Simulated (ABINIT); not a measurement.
RaF₂: oneshot calculation (part 1 of 3)

- system: RaF₂ (3 atoms in the cell)
- method: Kohn-Sham DFT of a periodic cell, PW91, PseudoDojo NC SR PBE v0.4.1 standard with unnamed-code NC actinides, no spin polarisation (ABINIT 10.8.3)

The structure derives from an entry of the Crystallography Open Database. Some settings of this run were made unusual or wrong on purpose.

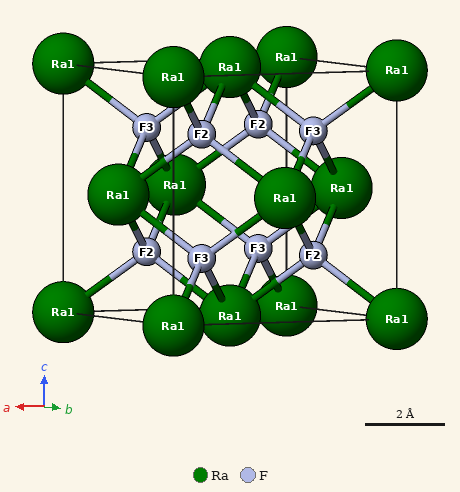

Figure 1. The structure as given in the input (ball-and-stick view of the cell 4 times as large as that of the calculation, set on its symmetry axes, seen at an oblique angle; atoms are numbered from 1 in the order of the input). An atom can appear more than once, as a periodic image. Near neighbours in the periodic cell (some may lie outside the picture): Ra has 8 F at 2.76 Å; F has 4 Ra at 2.76 Å.

The input:
```
# Datasets
ndtset 3

# Pseudopotentials
pp_dirpath "./"
pseudos "Ra.upf, F.upf"

# Structure
acell 3*1.0
rprim
     0.0000000000     6.0168879808     6.0168879808
     6.0168879808     0.0000000000     6.0168879808
     6.0168879808     6.0168879808     0.0000000000
ntypat 2
znucl 88 9
natom 3
typat 1 2 2
xred
            0.0            0.0            0.0
            3/4            3/4            3/4
            1/4            1/4            1/4

# Plane-wave basis
ecut 35.0

# k points
kptopt 1
ngkpt 4 4 4
nshiftk 1
shiftk 0.0 0.0 0.0
istwfk *1

# Exchange and correlation
ixc -109134

# Bands and occupations
occopt 1

# SCF cycle
nstep 50
diemac 6.0

# Output
iomode 3
prteig 0
prtebands 0

# Dataset 1: ground state
nband1 17
tolvrs1 1.0e-12
prtden1 1
prtwf1 0

# Dataset 2: empty bands at fixed density
iscf2 -2
getden2 1
nband2 29
nbdbuf2 4
tolwfr2 1.0e-12
nstep2 120
prtden2 0

# Dataset 3: self-energy
optdriver3 4
getwfk3 2
nband3 25
ecuteps3 0.5
ecutsigx3 35.0
ecutwfn3 35.0
symsigma3 1
gwcalctyp3 5
ixc_sigma3 40
getden3 1
fftgw3 01
gw_qprange3 4

# Other
ecuteps4 0.5
```

Launch command:
```bash
mpirun --bind-to none -np 4 abinit run.abi > log 2>&1
```

The program's output:
```
.Version 10.8.3 of ABINIT
 DATASET    1 : space group Fm -3 m (#225); Bravais cF (face-center cubic)
================================================================================
 Values of the parameters that define the memory need for DATASET  1.
     intxc =       0    ionmov =       0      iscf =       7    lmnmax =       8
     lnmax =       8     mgfft =      48  mpssoang =       4    mqgrid =    3001
     natom =       3  nloc_mem =       1    nspden =       1   nspinor =       1
    nsppol =       1      nsym =      48    n1xccc =    2501    ntypat =       2
    occopt =       1   xclevel =       2
       mpw =        4338          nfft =      110592          nkpt =           8
================================================================================
================================================================================

 DATASET    2 : space group Fm -3 m (#225); Bravais cF (face-center cubic)
================================================================================
 Values of the parameters that define the memory need for DATASET  2.
     intxc =       0    ionmov =       0      iscf =      -2    lmnmax =       8
     lnmax =       8     mgfft =      48  mpssoang =       4    mqgrid =    3001
     natom =       3  nloc_mem =       1    nspden =       1   nspinor =       1
    nsppol =       1      nsym =      48    n1xccc =    2501    ntypat =       2
    occopt =       1   xclevel =       2
       mpw =        4338          nfft =      110592          nkpt =           8
================================================================================
================================================================================

 DATASET    3 : space group Fm -3 m (#225); Bravais cF (face-center cubic)
================================================================================
 Values of the parameters that define the memory need for DATASET  3.
     intxc =       0    ionmov =       0      iscf =       7    lmnmax =       8
     lnmax =       8     mgfft =      48  mpssoang =       4    mqgrid =    3001
     natom =       3  nloc_mem =       1    nspden =       1   nspinor =       1
    nsppol =       1      nsym =      48    n1xccc =    2501    ntypat =       2
    occopt =       1   xclevel =       0
       mpw =        4338          nfft =      110592          nkpt =           8
================================================================================
================================================================================

--------------------------------------------------------------------------------
------------- Echo of variables that govern the present computation ------------
--------------------------------------------------------------------------------
 -outvars: echo values of preprocessed input variables --------
            acell      1.0000000000E+00  1.0000000000E+00  1.0000000000E+00 Bohr
              amu      2.26025400E+02  1.89984032E+01
           diemac      6.00000000E+00
             ecut      3.50000000E+01 Hartree
          ecuteps1     0.00000000E+00 Hartree
          ecuteps2     0.00000000E+00 Hartree
          ecuteps3     5.00000000E-01 Hartree
         ecutsigx1     0.00000000E+00 Hartree
         ecutsigx2     0.00000000E+00 Hartree
         ecutsigx3     3.50000000E+01 Hartree
          ecutwfn1     0.00000000E+00 Hartree
          ecutwfn2     0.00000000E+00 Hartree
          ecutwfn3     3.50000000E+01 Hartree
            fftgw1         21
            fftgw2         21
            fftgw3          1
           getden1          0
           getden2          1
           getden3          1
           getwfk1          0
           getwfk2          0
           getwfk3          2
        gwcalctyp1          0
        gwcalctyp2          0
        gwcalctyp3          5
       gw_qprange1          0
       gw_qprange2          0
       gw_qprange3          4
             iscf1          7
             iscf2         -2
             iscf3          7
              ixc     -109134
        ixc_sigma1          1
        ixc_sigma2          1
        ixc_sigma3         40
           jdtset        1    2    3
                       outvar_i_n : Printing only first  50 k-points.
         kptrlatt        4    0    0      0    4    0      0    0    4
          kptrlen      3.40366583E+01
            natom           3
            nband1         17
            nband2         29
            nband3         25
          nbandhf          17
           nbdbuf1          0
           nbdbuf2          4
           nbdbuf3          0
           ndtset           3
            ngfft          48      48      48
             nkpt           8
           nkpthf          64
           npweps1          0
           npweps2          0
           npweps3          9
          npwsigx1          0
          npwsigx2          0
          npwsigx3       4285
            nstep1         50
            nstep2        120
            nstep3         50
             nsym          48
           ntypat           2
        optdriver1          0
        optdriver2          0
        optdriver3          4
           prtden1          1
           prtden2          0
           prtden3          1
        prtebands           0
           prteig           0
            prtwf1          0
            prtwf2          1
            prtwf3          1
            rprim      0.0000000000E+00  6.0168879808E+00  6.0168879808E+00
                       6.0168879808E+00  0.0000000000E+00  6.0168879808E+00
                       6.0168879808E+00  6.0168879808E+00  0.0000000000E+00
          spgroup         225
           tolvrs1     1.00000000E-12
           tolvrs2     0.00000000E+00
           tolvrs3     0.00000000E+00
           tolwfr1     0.00000000E+00
           tolwfr2     1.00000000E-12
           tolwfr3     0.00000000E+00
            typat      1  2  2
          usefock1          0
          usefock2          0
          usefock3          1
           xangst      0.0000000000E+00  0.0000000000E+00  0.0000000000E+00
                       4.7759999968E+00  4.7759999968E+00  4.7759999968E+00
                       1.5919999989E+00  1.5919999989E+00  1.5919999989E+00
            xcart      0.0000000000E+00  0.0000000000E+00  0.0000000000E+00
                       9.0253319712E+00  9.0253319712E+00  9.0253319712E+00
                       3.0084439904E+00  3.0084439904E+00  3.0084439904E+00
             xred      0.0000000000E+00  0.0000000000E+00  0.0000000000E+00
                       7.5000000000E-01  7.5000000000E-01  7.5000000000E-01
                       2.5000000000E-01  2.5000000000E-01  2.5000000000E-01
            znucl       88.00000    9.00000

================================================================================

 chkinp: Checking input parameters for consistency, jdtset=   1.

 chkinp: Checking input parameters for consistency, jdtset=   2.

 chkinp: Checking input parameters for consistency, jdtset=   3.

================================================================================
== DATASET  1 ==================================================================

--- !DatasetInfo
iteration_state: {dtset: 1, }
dimensions: {natom: 3, nkpt: 8, mband: 17, nsppol: 1, nspinor: 1, nspden: 1, mpw: 4338, }
cutoff_energies: {ecut:  35.0, pawecutdg:  -1.0, }
electrons: {nelect:   3.40000000E+01, charge:   0.00000000E+00, occopt:   1.00000000E+00, tsmear:   1.00000000E-02, }
meta: {optdriver: 0, ionmov: 0, optcell: 0, iscf: 7, paral_kgb: 0, }
...

 Real(R)+Recip(G) space primitive vectors, cartesian coordinates (Bohr,Bohr^-1):
 R(1)=  0.0000000  6.0168880  6.0168880  G(1)= -0.0830994  0.0830994  0.0830994
 R(2)=  6.0168880  0.0000000  6.0168880  G(2)=  0.0830994 -0.0830994  0.0830994
 R(3)=  6.0168880  6.0168880  0.0000000  G(3)=  0.0830994  0.0830994 -0.0830994
 Unit cell volume ucvol=  4.3565808E+02 bohr^3
 Angles (23,13,12)=  6.00000000E+01  6.00000000E+01  6.00000000E+01 degrees

 getcut: wavevector=  0.0000  0.0000  0.0000  ngfft=  48  48  48
         ecut(hartree)=     35.000   => boxcut(ratio)=   2.11814

--- Pseudopotential description ------------------------------------------------
- pspini: atom type   1  psp file is ./Ra.upf
  88.00000  20.00000  261115                  znucl, zion, pspdat
12 -101130 3 -1 2126                          pspcod,pspxc,lmax,lloc,mmax
     nproj     2     2     2     2

- pspini: atom type   2  psp file is ./F.upf
   9.00000   7.00000  171031                  znucl, zion, pspdat
12 -101130 2 -1 832                           pspcod,pspxc,lmax,lloc,mmax
     nproj     2     2     1     0

   2.38002918E+03                                ecore*ucvol(ha*bohr**3)
--------------------------------------------------------------------------------

================================================================================

--- !BeginCycle
iteration_state: {dtset: 1, }
solver: {iscf: 7, nstep: 50, nline: 4, wfoptalg: 0, }
tolerances: {tolvrs: 1.00E-12, }
...

     iter   Etot(hartree)      deltaE(h)  residm     vres2
 ETOT  1  -189.71904786915    -1.897E+02 6.194E-01 9.097E+02
 ETOT  2  -190.32859605016    -6.095E-01 2.963E-01 5.116E+03
 ETOT  3  -191.07361147131    -7.450E-01 8.958E-03 1.472E+03
 ETOT  4  -191.15828121539    -8.467E-02 5.290E-04 1.006E+03
 ETOT  5  -191.22907450207    -7.079E-02 3.516E-04 6.211E+02
 ETOT  6  -191.34391814797    -1.148E-01 1.923E-03 2.811E+01
 ETOT  7  -191.34654272445    -2.625E-03 3.242E-05 1.706E+01
 ETOT  8  -191.34896775198    -2.425E-03 1.060E-05 5.623E+00
 ETOT  9  -191.35013016864    -1.162E-03 2.191E-05 8.263E-03
 ETOT 10  -191.35012652317     3.645E-06 9.118E-07 6.206E-02
 ETOT 11  -191.35012885305    -2.330E-06 1.708E-08 4.040E-02
 ETOT 12  -191.35013581873    -6.966E-06 8.187E-08 6.376E-04
 ETOT 13  -191.35013586131    -4.257E-08 3.294E-09 5.986E-04
 ETOT 14  -191.35013586485    -3.545E-09 4.977E-11 2.116E-04
 ETOT 15  -191.35013586655    -1.697E-09 4.010E-11 1.414E-05
 ETOT 16  -191.35013586683    -2.809E-10 1.264E-11 6.251E-07
 ETOT 17  -191.35013586685    -2.316E-11 3.306E-13 2.611E-09
 ETOT 18  -191.35013586684     7.418E-12 6.770E-15 4.830E-10
 ETOT 19  -191.35013586684     2.871E-12 1.187E-15 2.568E-11
 ETOT 20  -191.35013586684     4.547E-13 9.375E-17 8.461E-13

 At SCF step   20       vres2   =  8.46E-13 < tolvrs=  1.00E-12 =>converged.

 Cartesian components of stress tensor (hartree/bohr^3)
  sigma(1 1)= -7.48508296E-06  sigma(3 2)=  0.00000000E+00
  sigma(2 2)= -7.48508296E-06  sigma(3 1)=  0.00000000E+00
  sigma(3 3)= -7.48508296E-06  sigma(2 1)=  0.00000000E+00

--- !ResultsGS
iteration_state: {dtset: 1, }
comment   : Summary of ground state results
lattice_vectors:
- [  0.0000000,   6.0168880,   6.0168880, ]
- [  6.0168880,   0.0000000,   6.0168880, ]
- [  6.0168880,   6.0168880,   0.0000000, ]
lattice_lengths: [   8.50916,    8.50916,    8.50916, ]
lattice_angles: [ 60.000,  60.000,  60.000, ] # degrees, (23, 13, 12)
lattice_volume:   4.3565808E+02
convergence: {deltae:  4.547E-13, res2:  8.461E-13, residm:  9.375E-17, diffor: null, }
etotal    :  -1.91350136E+02
entropy   :   0.00000000E+00
fermie    :   2.52060994E-02
cartesian_stress_tensor: # hartree/bohr^3
- [ -7.48508296E-06,   0.00000000E+00,   0.00000000E+00, ]
- [  0.00000000E+00,  -7.48508296E-06,   0.00000000E+00, ]
- [  0.00000000E+00,   0.00000000E+00,  -7.48508296E-06, ]
pressure_GPa:   2.2022E-01
xred      :
- [  0.0000E+00,   0.0000E+00,   0.0000E+00, Ra]
- [  7.5000E-01,   7.5000E-01,   7.5000E-01,  F]
- [  2.5000E-01,   2.5000E-01,   2.5000E-01,  F]
cartesian_forces: # hartree/bohr
- [ -0.00000000E+00,  -0.00000000E+00,  -0.00000000E+00, ]
- [ -1.43204672E-27,   1.43204672E-27,   1.43204672E-27, ]
- [  1.43204672E-27,  -1.43204672E-27,  -1.43204672E-27, ]
force_length_stats: {min:   0.00000000E+00, max:   2.48037768E-27, mean:   1.65358512E-27, }
...

 Integrated electronic density in atomic spheres:
 ------------------------------------------------
 Atom  Sphere_radius  Integrated_density
    1        2.00000         14.46286387
    2        2.00000          7.03765333
    3        2.00000          7.03765333
================================================================================

 ----iterations are completed or convergence reached----

 Mean square residual over all n,k,spin=   91.967E-19; max=  93.752E-18
 reduced coordinates (array xred) for    3 atoms
       0.000000000000      0.000000000000      0.000000000000
       0.750000000000      0.750000000000      0.750000000000
       0.250000000000      0.250000000000      0.250000000000
 rms dE/dt=  8.1237E-27; max dE/dt=  1.7233E-26; dE/dt below (all hartree)
    1       0.000000000000      0.000000000000      0.000000000000
    2      -0.000000000000      0.000000000000      0.000000000000
    3       0.000000000000      0.000000000000      0.000000000000

 cartesian coordinates (angstrom) at end:
    1      0.00000000000000     0.00000000000000     0.00000000000000
    2      4.77599999675320     4.77599999675320     4.77599999675320
    3      1.59199999891773     1.59199999891773     1.59199999891773

 cartesian forces (hartree/bohr) at end:
    1     -0.00000000000000    -0.00000000000000    -0.00000000000000
    2     -0.00000000000000     0.00000000000000     0.00000000000000
    3      0.00000000000000    -0.00000000000000    -0.00000000000000
 frms,max,avg= 1.1692613E-27 1.4320467E-27   0.000E+00  0.000E+00  0.000E+00 h/b

 cartesian forces (eV/Angstrom) at end:
    1     -0.00000000000000    -0.00000000000000    -0.00000000000000
    2     -0.00000000000000     0.00000000000000     0.00000000000000
    3      0.00000000000000    -0.00000000000000    -0.00000000000000
 frms,max,avg= 6.0125831E-26 7.3638803E-26   0.000E+00  0.000E+00  0.000E+00 e/A
 length scales=  1.000000000000  1.000000000000  1.000000000000 bohr
              =  0.529177210544  0.529177210544  0.529177210544 angstroms
 Fermi (or HOMO) energy (hartree) =   0.02521   Average Vxc (hartree)=  -0.33241
 Eigenvalues (hartree) for nkpt=   8  k points:
 kpt#   1, nband= 17, wtk=  0.01563, kpt=  0.0000  0.0000  0.0000 (reduced coord)
  -2.12825   -2.12825   -2.12819   -2.12819   -2.12819   -0.88458   -0.67365   -0.67165
  -0.20685   -0.20685   -0.20685   -0.02785   -0.02785   -0.02785    0.01905    0.01905
   0.01905
 prteigrs : prtvol=0 or 1, do not print more k-points.

--- !EnergyTerms
iteration_state     : {dtset: 1, }
comment             : Components of total free energy in Hartree
kinetic             :  8.34422655598645E+01
hartree             :  5.04042583100692E+01
xc                  : -3.04593530921727E+01
Ewald energy        : -1.17965436945941E+02
psp_core            :  5.46306675314694E+00
local_psp           : -1.58930110049792E+02
non_local_psp       : -2.33048264020162E+01
total_energy        : -1.91350135866841E+02
total_energy_eV     : -5.20690245529357E+03
band_energy         : -2.70019355232761E+01
...

 Cartesian components of stress tensor (hartree/bohr^3)
  sigma(1 1)= -7.48508296E-06  sigma(3 2)=  0.00000000E+00
  sigma(2 2)= -7.48508296E-06  sigma(3 1)=  0.00000000E+00
  sigma(3 3)= -7.48508296E-06  sigma(2 1)=  0.00000000E+00

-Cartesian components of stress tensor (GPa)         [Pressure=  2.2022E-01 GPa]
- sigma(1 1)= -2.20218744E-01  sigma(3 2)=  0.00000000E+00
- sigma(2 2)= -2.20218744E-01  sigma(3 1)=  0.00000000E+00
- sigma(3 3)= -2.20218744E-01  sigma(2 1)=  0.00000000E+00

================================================================================
== DATASET  2 ==================================================================

--- !DatasetInfo
iteration_state: {dtset: 2, }
dimensions: {natom: 3, nkpt: 8, mband: 29, nsppol: 1, nspinor: 1, nspden: 1, mpw: 4338, }
cutoff_energies: {ecut:  35.0, pawecutdg:  -1.0, }
electrons: {nelect:   3.40000000E+01, charge:   0.00000000E+00, occopt:   1.00000000E+00, tsmear:   1.00000000E-02, }
meta: {optdriver: 0, ionmov: 0, optcell: 0, iscf: -2, paral_kgb: 0, }
...

 mkfilename : getden/=0, take file _DEN from output of DATASET   1.
```

The ABINIT run behind this (3 atoms in its input) needed 34 s (wall time) on 4 MPI ranks of Intel Xeon 6975P-C (Granite Rapids). The host was shared with other jobs.
